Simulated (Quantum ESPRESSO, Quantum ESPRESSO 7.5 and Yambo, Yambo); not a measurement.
# MoSeS (2H monolayer (Janus)): G0W0 with Yambo, start to end

How does a plane-wave GW calculation on MoSeS (2H monolayer (Janus)) run from the first input to the gap?

Calculated with Quantum ESPRESSO 7.5 and Yambo 5.3.0; PBE and many-body steps on it, plane waves.

**Experimental background.**

- Gap 1.755 eV: optical gap, A-exciton transition energy from PL; photoluminescence; 77 K; monolayer (exfoliated MoSe2 monolayer thermally sulfurized at 800 C) on SiO2/Si (“Lifetime of Excitons in Janus Monolayer MoSSe Prepared from Exfoliated MoSe2”, 2021, arxiv:2112.11211).

**1. Starting point**

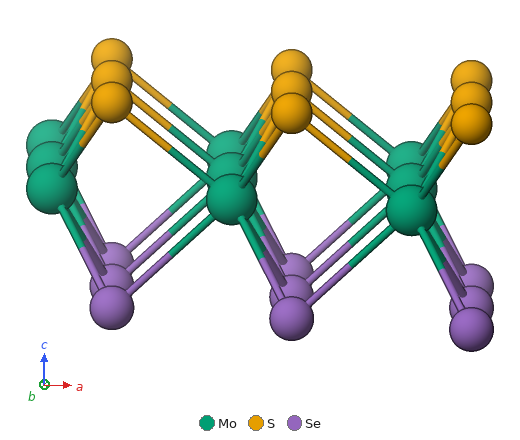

The cell as given, nearly edge on (molybdenum teal, sulfur orange, selenium purple). 3×3×1 cells are drawn.

The cell holds 3 atoms: 1 Mo, 1 S and 1 Se. Its edges and angles: a = 3.252 Å, b = 3.252 Å, c = 16.000 Å, α = 90.0°, β = 90.0°, γ = 120.0°. Vacuum lies along c.

The structure was relaxed with PBE. The runs that relaxed it are not among those shown.

**2. Ground state**

This step: Quantum ESPRESSO 7.5; DFT, PBE, plane waves, norm-conserving pseudopotentials.

The ground-state density comes first.

The input, pw.in:

```
&control
  calculation = 'scf'
  prefix = 'x'
  outdir = 'o'
  pseudo_dir = 'pseudo'
/
&system
  ibrav = 0
  nat = 3
  ntyp = 3
  ecutwfc = 104.0
  nbnd = 27
  force_symmorphic = .true.
/
&electrons
  conv_thr = 1e-10
  electron_maxstep = 80
  mixing_beta = 0.5
/
ATOMIC_SPECIES
  Mo 95.95 Mo.upf
  S 32.06 S.upf
  Se 78.971 Se.upf
CELL_PARAMETERS angstrom
  3.2520934901 -0.0000000000 0.0000000000
  -1.6260467450 2.8163955779 0.0000000000
  0.0000000000 0.0000000000 16.0000000000
ATOMIC_POSITIONS crystal
  Mo 0.3333333333 0.6666666667 0.5036921171
  S 0.6666666667 0.3333333333 0.5991880255
  Se 0.6666666667 0.3333333333 0.3971198574
K_POINTS automatic
  12 12 1 0 0 0
```

Launch:

```
OMP_NUM_THREADS=1 mpirun -n 8 pw.x -nk 8 -in pw.in > pw.out
```

The program printed:

```text
Program PWSCF v.7.5 starts

     This program is part of the open-source Quantum ESPRESSO suite
     for quantum simulation of materials; please cite
         "P. Giannozzi et al., J. Phys.:Condens. Matter 21 395502 (2009);
         "P. Giannozzi et al., J. Phys.:Condens. Matter 29 465901 (2017);
         "P. Giannozzi et al., J. Chem. Phys. 152 154105 (2020);
     in publications or presentations arising from this work. More details at
     Message from routine setup:
     using ibrav=0 with symmetry is DISCOURAGED, use correct ibrav instead

     G-vector sticks info

     bravais-lattice index     =            0
     lattice parameter (alat)  =       6.1456  a.u.
     unit-cell volume          =     988.9476 (a.u.)^3
     number of atoms/cell      =            3
     number of atomic types    =            3
     number of electrons       =        44.00
     number of Kohn-Sham states=           27
     kinetic-energy cutoff     =     104.0000  Ry
     charge density cutoff     =     416.0000  Ry
     scf convergence threshold =      1.0E-10
     mixing beta               =       0.5000
     number of iterations used =            8  plain     mixing
     Exchange-correlation= PBE
                           (   1   4   3   4   0   0   0)

     celldm(1)=   6.145566  celldm(2)=   0.000000  celldm(3)=   0.000000
     celldm(4)=   0.000000  celldm(5)=   0.000000  celldm(6)=   0.000000

     crystal axes: (cart. coord. in units of alat)
               a(1) = (   1.000000  -0.000000   0.000000 )
               a(2) = (  -0.500000   0.866025   0.000000 )
               a(3) = (   0.000000   0.000000   4.919908 )

     reciprocal axes: (cart. coord. in units 2 pi/alat)
               b(1) = (  1.000000  0.577350 -0.000000 )
               b(2) = (  0.000000  1.154701 -0.000000 )
               b(3) = ( -0.000000 -0.000000  0.203256 )
     Pseudo is Norm-conserving + core correction, Zval = 14.0
     Generated using ONCVPSP code by D. R. Hamann
     Using radial grid of 1640 points,  6 beta functions with:
     Pseudo is Norm-conserving + core correction, Zval =  6.0
     Generated using ONCVPSP code by D. R. Hamann
     Using radial grid of 1146 points,  6 beta functions with:
     Pseudo is Norm-conserving + core correction, Zval = 24.0
     Generated using ONCVPSP code by D. R. Hamann
     Using radial grid of 1214 points,  6 beta functions with:
     Mo               14.00    95.95000     Mo( 1.00)
     S                 6.00    32.06000     S ( 1.00)
     Se               24.00    78.97100     Se( 1.00)

      6 Sym. Ops. (no inversion) found

   Cartesian axes

     site n.     atom                  positions (alat units)
         1        Mo     tau(   1) = (  -0.0000000   0.5773503   2.4781188  )
         2        S      tau(   2) = (   0.5000000   0.2886751   2.9479498  )
         3        Se     tau(   3) = (   0.5000000   0.2886751   1.9537931  )

     number of k points=    19
                       cart. coord. in units 2pi/alat
        k(    1) = (   0.0000000   0.0000000   0.0000000), wk =   0.0138889
        k(    2) = (   0.0000000   0.0962250   0.0000000), wk =   0.0833333
        k(    3) = (   0.0000000   0.1924501   0.0000000), wk =   0.0833333
        k(    4) = (   0.0000000   0.2886751   0.0000000), wk =   0.0833333
        k(    5) = (   0.0000000   0.3849002   0.0000000), wk =   0.0833333
        k(    6) = (   0.0000000   0.4811252   0.0000000), wk =   0.0833333
        k(    7) = (   0.0000000  -0.5773503   0.0000000), wk =   0.0416667
        k(    8) = (   0.0833333   0.1443376   0.0000000), wk =   0.0833333
        k(    9) = (   0.0833333   0.2405626   0.0000000), wk =   0.1666667
        k(   10) = (   0.0833333   0.3367877   0.0000000), wk =   0.1666667
     [... 7 further rows ...]
        k(   18) = (   0.2500000   0.5292377   0.0000000), wk =   0.1666667
        k(   19) = (   0.3333333   0.5773503   0.0000000), wk =   0.0277778

     Dense  grid:   141473 G-vectors     FFT dimensions: (  40,  40, 200)

     Initial potential from superposition of free atoms

     starting charge      43.9985, renormalised to      44.0000
     Starting wfcs are   27 randomized atomic wfcs

     per-process dynamical memory:   105.6 Mb

     Self-consistent Calculation

     iteration #  1     ecut=   104.00 Ry     beta= 0.50

     Threshold (ethr) on eigenvalues was too large:
     Diagonalizing with lowered threshold

     total energy              =    -839.16310611 Ry
     estimated scf accuracy    <       0.39899286 Ry

     iteration #  2     ecut=   104.00 Ry     beta= 0.50

     total energy              =    -839.07982090 Ry
     estimated scf accuracy    <       1.64911086 Ry

     iteration #  3     ecut=   104.00 Ry     beta= 0.50

     total energy              =    -839.32309508 Ry
     estimated scf accuracy    <       0.04635571 Ry

     iteration #  4     ecut=   104.00 Ry     beta= 0.50

     total energy              =    -839.32623986 Ry
     estimated scf accuracy    <       0.00281592 Ry

     iteration #  5     ecut=   104.00 Ry     beta= 0.50

     total energy              =    -839.32665899 Ry
     estimated scf accuracy    <       0.00276104 Ry

     iteration #  6     ecut=   104.00 Ry     beta= 0.50

     total energy              =    -839.32676777 Ry
     estimated scf accuracy    <       0.00053852 Ry

     iteration #  7     ecut=   104.00 Ry     beta= 0.50

     total energy              =    -839.32684093 Ry
     estimated scf accuracy    <       0.00000551 Ry

     iteration #  8     ecut=   104.00 Ry     beta= 0.50

     total energy              =    -839.32684257 Ry
     estimated scf accuracy    <       0.00000045 Ry

     iteration #  9     ecut=   104.00 Ry     beta= 0.50

     total energy              =    -839.32684267 Ry
     estimated scf accuracy    <       0.00000014 Ry

     iteration # 10     ecut=   104.00 Ry     beta= 0.50

     total energy              =    -839.32684270 Ry
     estimated scf accuracy    <       0.00000001 Ry

     iteration # 11     ecut=   104.00 Ry     beta= 0.50

     total energy              =    -839.32684270 Ry
     estimated scf accuracy    <          9.2E-10 Ry

     iteration # 12     ecut=   104.00 Ry     beta= 0.50

     End of self-consistent calculation

          k = 0.0000 0.0000 0.0000 ( 17583 PWs)   bands (ev):

  -206.5833-146.0844-146.0844-146.0279 -59.6954 -46.2792 -46.2792 -46.2296
   -46.2296 -46.2123 -33.8360 -33.6495 -33.6495 -13.0256 -11.7428  -4.2915
    -1.3015  -1.3015  -0.7310  -0.0412  -0.0412   1.1497   3.9510   3.9510
     4.2748   4.2748   5.7383

          k = 0.0000 0.0962 0.0000 ( 17629 PWs)   bands (ev):

  -206.5833-146.0844-146.0844-146.0279 -59.6935 -46.2792 -46.2789 -46.2298
   -46.2297 -46.2121 -33.8319 -33.6698 -33.6541 -12.9289 -11.6953  -4.1768
    -1.5634  -1.2257  -0.9553  -0.1733   0.0547   1.1126   3.7703   3.8995
     4.0382   4.2134   5.9125

          k = 0.0000 0.1925 0.0000 ( 17639 PWs)   bands (ev):

  -206.5833-146.0844-146.0844-146.0279 -59.6884 -46.2792 -46.2780 -46.2300
   -46.2298 -46.2116 -33.8206 -33.7250 -33.6668 -12.6526 -11.5604  -3.8782
    -2.1144  -1.4880  -1.0917  -0.3985   0.0265   0.9085   3.2739   3.7060
     3.7940   4.5061   6.3188

          k = 0.0000 0.2887 0.0000 ( 17659 PWs)   bands (ev):

     [... further k-points ...]

     highest occupied, lowest unoccupied level (ev):     1.1497    2.7094

!    total energy              =    -839.32684270 Ry
     estimated scf accuracy    <          2.8E-11 Ry

     The total energy is the sum of the following terms:
     one-electron contribution =   -2617.50513085 Ry
     hartree contribution      =    1277.51000458 Ry
     xc contribution           =     -84.68181250 Ry
     ewald contribution        =     585.35009608 Ry

     convergence has been achieved in  12 iterations

     XML data file, charge density, pseudopotentials, collected wavefunctions

=------------------------------------------------------------------------------=
   JOB DONE.
=------------------------------------------------------------------------------=
```

The job ended after 18 s (8 MPI ranks of Intel Xeon 6975P-C (Granite Rapids), shared host; peak memory 1.4 GiB; 2.4 min of CPU time).

Numbers from this step:

| Property | Result |
| --- | --- |
| total energy | -11419.6235 eV |
| gap | 1.560 eV |
| k of the valence top | 0, 0, 0 |
| k of the conduction bottom | 0.3333, 0.3333, 0 |
| least direct gap | 1.566 eV |

The gap is indirect, with the least direct gap 0.006 eV higher.

**3. Bands along the symmetry lines**

Levels along a band path, at the cheap level, show where the edges lie and whether the meshes to come will hold them.

The input, pw.in:

```
&control
  calculation = 'bands'
  prefix = 'x'
  outdir = 'o'
  pseudo_dir = 'pseudo'
/
&system
  ibrav = 0
  nat = 3
  ntyp = 3
  ecutwfc = 104.0
  nbnd = 28
  force_symmorphic = .true.
/
&electrons
  conv_thr = 1e-9
  electron_maxstep = 80
  diago_full_acc = .true.
  diago_thr_init = 5e-6
/
ATOMIC_SPECIES
  Mo 95.95 Mo.upf
  S 32.06 S.upf
  Se 78.971 Se.upf
CELL_PARAMETERS angstrom
  3.2520934901 -0.0000000000 0.0000000000
  -1.6260467450 2.8163955779 0.0000000000
  0.0000000000 0.0000000000 16.0000000000
ATOMIC_POSITIONS crystal
  Mo 0.3333333333 0.6666666667 0.5036921171
  S 0.6666666667 0.3333333333 0.5991880255
  Se 0.6666666667 0.3333333333 0.3971198574
K_POINTS crystal
  25
  0.00000000 0.00000000 0.00000000 1
  0.06250000 0.00000000 0.00000000 1
  0.12500000 0.00000000 0.00000000 1
  0.18750000 0.00000000 0.00000000 1
  0.25000000 0.00000000 0.00000000 1
  0.31250000 0.00000000 0.00000000 1
  0.37500000 0.00000000 0.00000000 1
  0.43750000 0.00000000 0.00000000 1
  0.50000000 0.00000000 0.00000000 1
  0.47916667 0.04166667 0.00000000 1
  0.45833333 0.08333333 0.00000000 1
  0.43750000 0.12500000 0.00000000 1
  0.41666666 0.16666666 0.00000000 1
  0.39583333 0.20833333 0.00000000 1
  0.37500000 0.25000000 0.00000000 1
  0.35416666 0.29166666 0.00000000 1
  0.33333333 0.33333333 0.00000000 1
  0.29166666 0.29166666 0.00000000 1
  0.25000000 0.25000000 0.00000000 1
  0.20833333 0.20833333 0.00000000 1
  0.16666666 0.16666666 0.00000000 1
  0.12500000 0.12500000 0.00000000 1
  0.08333333 0.08333333 0.00000000 1
  0.04166667 0.04166667 0.00000000 1
  0.00000000 0.00000000 0.00000000 1
```

The program printed:

```text
[banner, memory and clock lines left out]
Program PWSCF v.7.5 starts

     Atomic positions and unit cell read from directory:
     o/x.save/

     Message from routine setup:
     using ibrav=0 with symmetry is DISCOURAGED, use correct ibrav instead

     G-vector sticks info

     bravais-lattice index     =            0
     lattice parameter (alat)  =       6.1456  a.u.
     unit-cell volume          =     988.9476 (a.u.)^3
     number of atoms/cell      =            3
     number of atomic types    =            3
     number of electrons       =        44.00
     number of Kohn-Sham states=           28
     kinetic-energy cutoff     =     104.0000  Ry
     charge density cutoff     =     416.0000  Ry
     Exchange-correlation= PBE
                           (   1   4   3   4   0   0   0)

     celldm(1)=   6.145566  celldm(2)=   0.000000  celldm(3)=   0.000000
     celldm(4)=   0.000000  celldm(5)=   0.000000  celldm(6)=   0.000000

     crystal axes: (cart. coord. in units of alat)
               a(1) = (   1.000000  -0.000000   0.000000 )
               a(2) = (  -0.500000   0.866025   0.000000 )
               a(3) = (   0.000000   0.000000   4.919908 )

     reciprocal axes: (cart. coord. in units 2 pi/alat)
               b(1) = (  1.000000  0.577350 -0.000000 )
               b(2) = (  0.000000  1.154701 -0.000000 )
               b(3) = ( -0.000000 -0.000000  0.203256 )
     Pseudo is Norm-conserving + core correction, Zval = 14.0
     Generated using ONCVPSP code by D. R. Hamann
     Using radial grid of 1640 points,  6 beta functions with:
     Pseudo is Norm-conserving + core correction, Zval =  6.0
     Generated using ONCVPSP code by D. R. Hamann
     Using radial grid of 1146 points,  6 beta functions with:
     Pseudo is Norm-conserving + core correction, Zval = 24.0
     Generated using ONCVPSP code by D. R. Hamann
     Using radial grid of 1214 points,  6 beta functions with:
     Mo               14.00    95.95000     Mo( 1.00)
     S                 6.00    32.06000     S ( 1.00)
     Se               24.00    78.97100     Se( 1.00)

      6 Sym. Ops. (no inversion) found

   Cartesian axes

     site n.     atom                  positions (alat units)
         1        Mo     tau(   1) = (  -0.0000000   0.5773503   2.4781188  )
         2        S      tau(   2) = (   0.5000000   0.2886751   2.9479498  )
         3        Se     tau(   3) = (   0.5000000   0.2886751   1.9537931  )

     number of k points=    25
                       cart. coord. in units 2pi/alat
        k(    1) = (   0.0000000   0.0000000   0.0000000), wk =   0.0800000
        k(    2) = (   0.0625000   0.0360844   0.0000000), wk =   0.0800000
        k(    3) = (   0.1250000   0.0721688   0.0000000), wk =   0.0800000
[...]
[... 13 further rows ...]
        k(   24) = (   0.0416667   0.0721688   0.0000000), wk =   0.0800000
        k(   25) = (   0.0000000   0.0000000   0.0000000), wk =   0.0800000

     Dense  grid:   141473 G-vectors     FFT dimensions: (  40,  40, 200)

     The potential is recalculated from file :
     o/x.save/charge-density

     Starting wfcs are   27 randomized atomic wfcs +    1 random wfcs

     Band Structure Calculation

     End of band structure calculation

          k = 0.0000 0.0000 0.0000 ( 17583 PWs)   bands (ev):

  -206.5832-146.0844-146.0844-146.0278 -59.6953 -46.2792 -46.2792 -46.2296
   -46.2296 -46.2122 -33.8360 -33.6494 -33.6494 -13.0256 -11.7428  -4.2915
    -1.3014  -1.3014  -0.7309  -0.0411  -0.0411   1.1497   3.9510   3.9510
     4.2748   4.2748   5.7383   6.5017

          k = 0.0625 0.0361 0.0000 ( 17625 PWs)   bands (ev):

  -206.5832-146.0844-146.0844-146.0278 -59.6942 -46.2792 -46.2790 -46.2297
   -46.2296 -46.2121 -33.8336 -33.6610 -33.6520 -12.9709 -11.7159  -4.2262
[...]
4.0360   4.2221   5.8426   6.5786

          k = 0.1250 0.0722 0.0000 ( 17645 PWs)   bands (ev):

  -206.5832-146.0844-146.0844-146.0278 -59.6912 -46.2792 -46.2785 -46.2298
[...]
3.9512   4.3246   6.0905   6.8010

[...]
k = 0.0417 0.0722 0.0000 ( 17632 PWs)   bands (ev):

  -206.5832-146.0844-146.0844-146.0278 -59.6939 -46.2792 -46.2789 -46.2297
[...]
4.0450   4.2109   5.8736   6.6038

          k = 0.0000 0.0000 0.0000 ( 17583 PWs)   bands (ev):

  -206.5832-146.0844-146.0844-146.0278 -59.6953 -46.2792 -46.2792 -46.2296
   -46.2296 -46.2122 -33.8360 -33.6494 -33.6494 -13.0256 -11.7428  -4.2915
    -1.3014  -1.3014  -0.7309  -0.0411  -0.0411   1.1497   3.9510   3.9510
     4.2748   4.2748   5.7383   6.5017

     XML data file, pseudopotentials, collected wavefunctions
```

The job ended after 6.5 s (8 MPI ranks; peak memory 1.1 GiB; 51 s of CPU time).

Numbers from this step:

```yaml
gap: 1.560 eV
k_of_the_valence_top: 0, 0, 0
k_of_the_conduction_bottom: 0.3333, 0.3333, 0
least_direct_gap: 1.566 eV
```

The gap is 1.560 eV, as in the run before at this level.

The electronic bands at the labelled points (eV, zero at the top of the highest filled band):

```csv
point,band 19,band 20,band 21,band 22,band 23,band 24,band 25,band 26
Γ,-1.88,-1.19,-1.19,0.00,2.80,2.80,3.13,3.13
M,-2.95,-1.86,-0.76,-0.61,2.07,2.49,3.68,4.16
K,-3.45,-2.87,-2.09,-0.01,1.56,2.84,3.30,4.59
Γ,-1.88,-1.19,-1.19,0.00,2.80,2.80,3.13,3.13
```

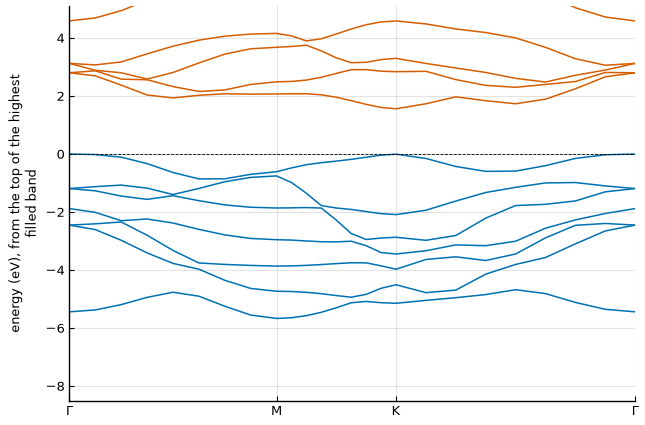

Electronic bands along the path; lines of filled and empty bands in two colours.

(Part 1 of 3 ends here.)

[Paths, hosts, dates, memory and timing lines, banners, echoed tables and standing remarks are left out of the program output.]

[Logs are printed without paths, hosts, clocks, repeated set-up lines and the standing remarks that a program may print on its own settings, such as how far it seeks lower states.]

[Runs of the session that timed out or met a known fault of the program may be left out.]

[Hosts, paths, dates, database ids (printed as entryN), source tags and the programs' standing remarks are cut or masked in the printed files.]
